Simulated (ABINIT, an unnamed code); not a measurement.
# Quasiparticle gap of SrGaSiH (P3m1) in ABINIT, part 3 of 3

Wanted: ground state, empty states, screening and self-energy for SrGaSiH (P3m1).

ABINIT 10.8.3; LDA and many-body steps on it, plane waves. Known limits of the many-body steps: not at the basis limit; mesh may overstate the screening; no spin-orbit coupling; coarse k mesh.

So far. Step 3 (Bands along the symmetry lines): The gap is 0.324 eV, as in the run before at this level. Step 4 (Empty states on the mesh, 3×3×2 mesh, 155 bands): On this mesh the gap is 0.667 eV. The earlier step found 0.324 eV, so this mesh misses an edge.

## 5. Screening, 3×3×2 mesh, 141 bands, screening to 176.9 eV

The RPA dielectric matrix is built and inverted for each q.

This step: RPA screening on LDA, plane waves, norm-conserving pseudopotentials.

run.abi

```
acell 3*1.0 Angstrom
rprim 
  4.188100000006 -0.000000000001 0.000000000000
  -2.094050000002 3.627000993595 0.000000000000
  0.000000000000 0.000000000000 5.002500000000
ntypat 4
znucl 38 31 14 1
natom 4
typat 1 2 3 4
xred 
  0.000000000000 0.000000000000 0.000000000000
  0.666666666667 0.333333333333 0.549400000000
  0.333333333333 0.666666666667 0.444400000000
  0.666666666667 0.333333333333 0.903100000000
pp_dirpath "pseudos"
pseudos "Sr.upf, Ga.upf, Si.upf, H.upf"
ecut 45
ngkpt 3 3 2
nshiftk 1
shiftk 0 0 0
kptopt 1
chksymbreak 0
istwfk *1
occopt 1
irdwfk 1
optdriver 3
nband 141
ecuteps 6.5
inclvkb 2
awtr 1
symchi 1
indata_prefix "in"
outdata_prefix "out"
tmpdata_prefix "tmp"
```

The run is started by

```sh
> OMP_NUM_THREADS=1 mpirun -n 4 abinit run.abi > log
```

Numbers of over 12 decimals in the logs are rounded to 6 here.

The program printed:

```text
.Version 10.8.3 of ABINIT. v10.8.2 released Aug 2026.

 Symmetries : space group P3 m 1 (#156); Bravais hP (primitive hexag.)
[... echo of the input left out ...]
== DATASET  1 ==================================================================
-   mpi_nproc: 4, omp_nthreads: 1 (-1 if OMP is not activated)

--- !DatasetInfo
iteration_state: {dtset: 1, }
dimensions: {natom: 4, nkpt: 6, mband: 141, nsppol: 1, nspinor: 1, nspden: 1, mpw: 7415, }
cutoff_energies: {ecut:  45.0, pawecutdg:  -1.0, }
electrons: {nelect:   3.60000000E+01, charge:   0.00000000E+00, occopt:   1.00000000E+00, tsmear:   1.00000000E-02, }

 SCREENING: Calculation of the susceptibility and dielectric matrices

 Based on a program developped by R.W. Godby, V. Olevano, G. Onida, and L. Reining.
 Incorporated in ABINIT by V. Olevano, G.-M. Rignanese, and M. Torrent.
.Using double precision arithmetic ; gwpc =  8

[... cell and pseudopotentials left out ...]
--------------------------------------------------------------------------------

 ==== K-mesh for the wavefunctions ====
 Number of points in the irreducible wedge :     6
[... list of points left out ...]
 Together with  6 symmetry operations and time-reversal symmetry
 yields    18 points in the full Brillouin Zone.

 ==== Q-mesh for the screening function ====
 Number of points in the irreducible wedge :     6
[... list of points left out ...]
 Together with  6 symmetry operations and time-reversal symmetry
 yields    18 points in the full Brillouin Zone.

 setmesh: FFT mesh size selected  =    30x   30x   40
          total number of points  =        36000

 vcoul_init : cutoff-mode = AUXILIARY_FUNCTION
 q-points for optical limit:   1
     1)      0.000010    0.000020    0.000030

- screening: taking advantage of time-reversal symmetry
- Maximum band index for partially occupied states nbvw = 18
- Remaining bands to be divided among processors   nbcw = 123
- Number of bands treated by each node ~30

 Number of electrons calculated from density =   36.0000; Expected =   36.0000
 average of density, n =  0.070203
 r_s =    1.5038
 omega_plasma =   25.5583 [eV]

 calculating chi0 at frequencies [eV] :
  1    0.000000E+00    0.000000E+00
  2    0.000000E+00    2.555834E+01

--------------------------------------------------------------------------------
  q-point number  1        q = ( 0.000000, 0.000000, 0.000000) [r.l.u.]
--------------------------------------------------------------------------------
[... chi0 elements left out ...]
 For q-point:  0.000010 0.000020 0.000030
  dielectric constant =  41.5760
  dielectric constant without local fields =  45.9069

  Average fulfillment of the sum rule on Im[epsilon] for q-point    1 :     53.06  [%]
[... wings left out ...]
  q-point number  2        q = ( 0.333333, 0.000000, 0.000000) [r.l.u.]
--------------------------------------------------------------------------------
[... chi0 elements left out ...]
  Average fulfillment of the sum rule on Im[epsilon] for q-point    2 :     56.63  [%]

 [... 4 further q-points ...]
```

This step gave:

- ε∞ with local fields, on this mesh, along the program's q direction: 41.58
- the same without local fields: 45.91
- plasma frequency: 25.56 eV
- plane waves in the screening matrix: 425

Local fields lower ε∞ by 9 %. On a Γ-centred mesh this coarse the value itself is usually too large, while a short band sum pulls it down.

## 6. Self-energy, 3×3×2 mesh, 141 bands, screening to 176.9 eV

The self-energy is evaluated for the states that the input lists, and the levels follow from it, in one-shot runs by the linearised quasiparticle equation.

This step: G0W0 on LDA, plane waves, norm-conserving pseudopotentials.

run.abi: that of step 5 with these lines changed.

```diff
@@ -25,8 +25,19 @@
 irdwfk 1
-optdriver 3
+optdriver 4
 nband 141
+gwcalctyp 0
+ecutsigx 45
+symsigma 1
+nkptgw 3
+kptgw 
+  0.0000000000 0.0000000000 0.5000000000
+  0.3333333333 0.3333333333 0.0000000000
+  0.0000000000 0.0000000000 0.0000000000
+bdgw 
+  16 21
+  17 20
+  17 21
 ecuteps 6.5
-inclvkb 2
-awtr 1
-symchi 1
+irdscr 1
+ppmodel 1
 indata_prefix "in"
```

The program printed:

```text
.Version 10.8.3 of ABINIT. v10.8.2 released Aug 2026.

 Symmetries : space group P3 m 1 (#156); Bravais hP (primitive hexag.)
[... echo of the input left out ...]
== DATASET  1 ==================================================================
-   mpi_nproc: 4, omp_nthreads: 1 (-1 if OMP is not activated)

--- !DatasetInfo
iteration_state: {dtset: 1, }
dimensions: {natom: 4, nkpt: 6, mband: 141, nsppol: 1, nspinor: 1, nspden: 1, mpw: 7415, }
cutoff_energies: {ecut:  45.0, pawecutdg:  -1.0, }
electrons: {nelect:   3.60000000E+01, charge:   0.00000000E+00, occopt:   1.00000000E+00, tsmear:   1.00000000E-02, }

 SIGMA: Calculation of the GW corrections

 Based on a program developped by R.W. Godby, V. Olevano, G. Onida, and L. Reining.
 Incorporated in ABINIT by V. Olevano, G.-M. Rignanese, and M. Torrent.
.Using double precision arithmetic ; gwpc =  8

[... cell and pseudopotentials left out ...]
--------------------------------------------------------------------------------

 ==== K-mesh for the wavefunctions ====
 Number of points in the irreducible wedge :     6
[... list of points left out ...]
 Together with  6 symmetry operations and time-reversal symmetry
 yields    18 points in the full Brillouin Zone.

 ==== Q-mesh for screening function ====
 Number of points in the irreducible wedge :     6
[... list of points left out ...]
 Together with  6 symmetry operations and time-reversal symmetry
 yields    18 points in the full Brillouin Zone.

 vcoul_init : cutoff-mode = AUXILIARY_FUNCTION
 q-points for optical limit:   1
     1)      0.000010    0.000020    0.000030
 setmesh: FFT mesh size selected  =    45x   45x   60
          total number of points  =       121500

 Number of electrons calculated from density =   36.0000; Expected =   36.0000
 average of density, n =  0.070203
 r_s =    1.5038
 omega_plasma =   25.5583 [eV]

 === KS Band Gaps ===
  >>>> For spin  1
   Minimum direct gap =   0.8800 [eV], located at k-point      :   0.0000  0.0000  0.5000
   Fundamental gap    =   0.6674 [eV], Top of valence bands at :   0.0000  0.0000  0.5000
                                       Bottom of conduction at :   0.3333  0.3333  0.0000
 SIGMA fundamental parameters:
 PLASMON POLE MODEL  1
 number of plane-waves for SigmaX                 7415
 number of plane-waves for SigmaC and W            425
 number of plane-waves for wavefunctions          7415
 number of bands                                   141
 number of independent spin polarizations            1
 number of spinorial components                      1
 number of k-points in IBZ                           6
 number of q-points in IBZ                           6
 number of symmetry operations                       6
 number of k-points in BZ                           18
 number of q-points in BZ                           18
 number of frequencies for dSigma/dE                 9
 frequency step for dSigma/dE [eV]                0.25
 number of omega for Sigma on real axis              0
 max omega for Sigma on real axis  [eV]           0.00
 zcut for avoiding poles [eV]                     0.10

 EPSILON^-1 parameters (SCR file):
 dimension of the eps^-1 matrix on file            425
 dimension of the eps^-1 matrix used               425
 number of plane-waves for wavefunctions          7415
 number of bands                                   141
 number of q-points in IBZ                           6
 number of frequencies                               2
 number of real frequencies                          1
 number of imag frequencies                          1

 matrix elements of self-energy operator (all in [eV])

 Perturbative Calculation

--- !SelfEnergy_ee
iteration_state: {dtset: 1, }
kpoint     : [   0.000,    0.000,    0.500, ]
spin       : 1
KS_gap     :    0.880
QP_gap     :    1.692
Delta_QP_KS:    0.812
data: !SigmaeeData |
     Band     E0 <VxcDFT>   SigX SigC(E0)      Z dSigC/dE  Sig(E)    E-E0       E
       16   5.890 -11.718 -13.136   1.038   0.774  -0.292 -12.012  -0.294   5.596
       17   5.890 -11.718 -13.136   1.038   0.774  -0.292 -12.012  -0.294   5.596
       18   6.154 -10.795 -12.022   0.711   0.773  -0.293 -11.194  -0.399   5.755
       19   7.034 -12.260  -7.595  -4.131   0.775  -0.290 -11.847   0.413   7.447
       20   7.826 -10.740  -6.174  -4.038   0.788  -0.270 -10.324   0.416   8.243
       21   7.826 -10.740  -6.174  -4.038   0.788  -0.270 -10.324   0.416   8.243

--- !SelfEnergy_ee
iteration_state: {dtset: 1, }
kpoint     : [   0.333,    0.333,    0.000, ]
spin       : 1
KS_gap     :    1.565
QP_gap     :    2.151
Delta_QP_KS:    0.586
data: !SigmaeeData |
     Band     E0 <VxcDFT>   SigX SigC(E0)      Z dSigC/dE  Sig(E)    E-E0       E
       17   3.162 -11.880 -14.458   2.117   0.764  -0.309 -12.232  -0.352   2.810
       18   5.256 -10.138 -11.350   0.806   0.772  -0.295 -10.452  -0.314   4.942
       19   6.821 -10.401  -6.437  -3.620   0.791  -0.265 -10.129   0.272   7.093
       20   8.604  -9.454  -4.755  -4.394   0.793  -0.261  -9.212   0.242   8.846

--- !SelfEnergy_ee
iteration_state: {dtset: 1, }
kpoint     : [   0.000,    0.000,    0.000, ]
spin       : 1
KS_gap     :    1.462
QP_gap     :    1.993
Delta_QP_KS:    0.530
data: !SigmaeeData |
     Band     E0 <VxcDFT>   SigX SigC(E0)      Z dSigC/dE  Sig(E)    E-E0       E
       17   5.443 -11.358 -12.692   1.033   0.776  -0.289 -11.592  -0.233   5.209
       18   5.443 -11.358 -12.692   1.033   0.776  -0.289 -11.592  -0.233   5.209
       19   6.905 -11.241  -6.919  -3.939   0.777  -0.286 -10.943   0.297   7.202
       20   9.244 -10.669  -6.003  -4.359   0.776  -0.289 -10.431   0.238   9.482
       21   9.244 -10.669  -6.003  -4.359   0.776  -0.289 -10.431   0.238   9.482

== END DATASET(S) ==============================================================
================================================================================

 -outvars: echo values of variables after computation  --------
           etotal      0.0000000000E+00
            nband         141
             nkpt           6
          spgroup         156
 [... the other variables as echoed above ...]

 Calculation completed.
```

This step gave:

* G0W0 gap on the points computed: 1.338 eV
* starting gap on the mesh: 0.6675 eV
* k of the valence top: 0, 0, 0.5
* k of the conduction bottom: 0.3333, 0.3333, 0
* Z at the valence top: 0.773
* Z at the conduction bottom: 0.791
* least direct G0W0 gap on the computed points: 1.692 eV

The gap on the mesh goes from 0.67 eV to 1.34 eV, a correction of +0.67 eV. The start differs from the 0.32 eV found before because the two sample other k points.

Limits: finite bands, cutoff and mesh; no spin-orbit coupling; coarse k mesh. v1 is the top filled band, c1 the lowest empty one. Levels before and after the correction, in eV, zero at the valence-band top of each column:

```csv
,conduction bottom,valence top
Kohn-Sham,0.67,0.00
G0W0,1.34,0.00
```

```csv
,level,energy (eV)
Kohn-Sham,(0 0 0.5) v3-v2,-0.264
Kohn-Sham,(0 0 0.5) v1,0.000
Kohn-Sham,(0 0 0.5) c1,0.880
Kohn-Sham,(0 0 0.5) c2-c3,1.672
Kohn-Sham,(0.333 0.333 0) v2,-2.992
Kohn-Sham,(0.333 0.333 0) v1,-0.898
Kohn-Sham,(0.333 0.333 0) c1,0.667
Kohn-Sham,(0.333 0.333 0) c2,2.450
G0W0,(0 0 0.5) v3-v2,-0.159
G0W0,(0 0 0.5) v1,0.000
G0W0,(0 0 0.5) c1,1.692
G0W0,(0 0 0.5) c2-c3,2.488
G0W0,(0.333 0.333 0) v2,-2.945
G0W0,(0.333 0.333 0) v1,-0.813
G0W0,(0.333 0.333 0) c1,1.338
G0W0,(0.333 0.333 0) c2,3.091
```

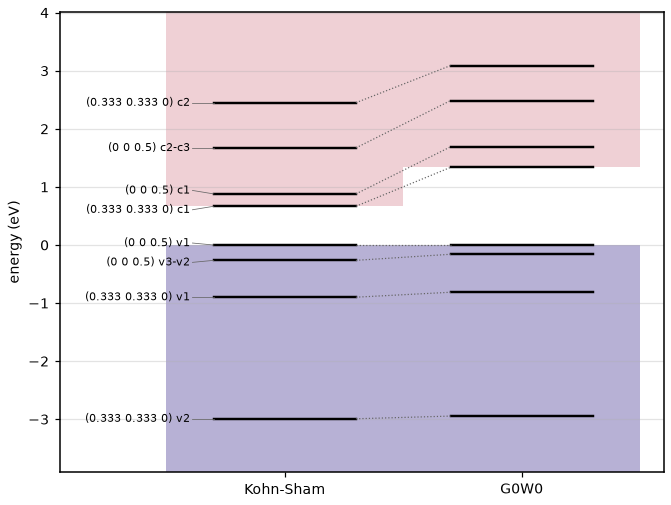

Levels before and after the correction. Shaded: valence and conduction bands.

## 8. Results

| Item | Value |
| --- | --- |
| LDA gap | 0.32 eV, indirect |
| G0W0 gap on the mesh | 1.34 eV |
| G0W0 gap over the zone (rigid shift) | 0.99 eV |
| GW settings | 3×3×2 mesh, 141 bands, screening to 176.9 eV, Godby-Needs plasmon pole |
| known limits | not at the basis limit; mesh may overstate the screening; no spin-orbit coupling; coarse k mesh |

In words: G0W0 moves the gap on the mesh from 0.67 eV to 1.34 eV (+0.67 eV), with Z of 0.77 and 0.79 at the edges. The mesh misses the band edges by 0.34 eV in all; a rigid shift gives 0.99 eV for the zone. Local fields lower the RPA ε∞ on this mesh from 45.91 to 41.58; a Γ-centred mesh this coarse tends to raise both, most where the direct gap is narrow, while a short band sum lowers them. Only 3 of the mesh's irreducible points were corrected, so a valley elsewhere could overtake. Bands and cutoff are finite, so the gap is not at the basis limit. The miss can reach some tenths of an eV and take either sign; the mesh is an error of its own. In the G0W0 run levels were corrected at 3 k points alone, so a gap called «on the mesh» is the least over those, and an edge elsewhere would be missed. A denser mesh or path gives a starting gap of 0.32 eV: the GW mesh misses a band edge, so its gaps are not the fundamental one. The 3×3×2 mesh is coarse for this cell, which bears on the long-range parts of exchange and screening. The RPA ε∞ on this mesh reaches over 25; with a narrow direct gap a coarse mesh can overstate it, and the correction is then too small. The many-body steps are scalar-relativistic: spin-orbit coupling is not in them.

[Paths, hosts, dates, memory and timing lines, banners, echoed tables and standing remarks are left out of the program output.]

[Logs are printed without paths, hosts, clocks, repeated set-up lines and the standing remarks that a program may print on its own settings, such as how far it seeks lower states.]

[Runs of the session that timed out or met a known fault of the program may be left out.]

[Hosts, paths, dates, database ids (printed as entryN), source tags and the programs' standing remarks are cut or masked in the printed files.]

[G0W0 gaps are taken among the corrected bands and points alone; a level outside them can change the order at an edge.]

[Where the unnamed code stands beside ABINIT at settings called matched, ABINIT's density can come from a denser mesh and the files from another edition; pairs whose starting gaps differed by over 0.03 eV were left out, so agreement reads better than it is.]
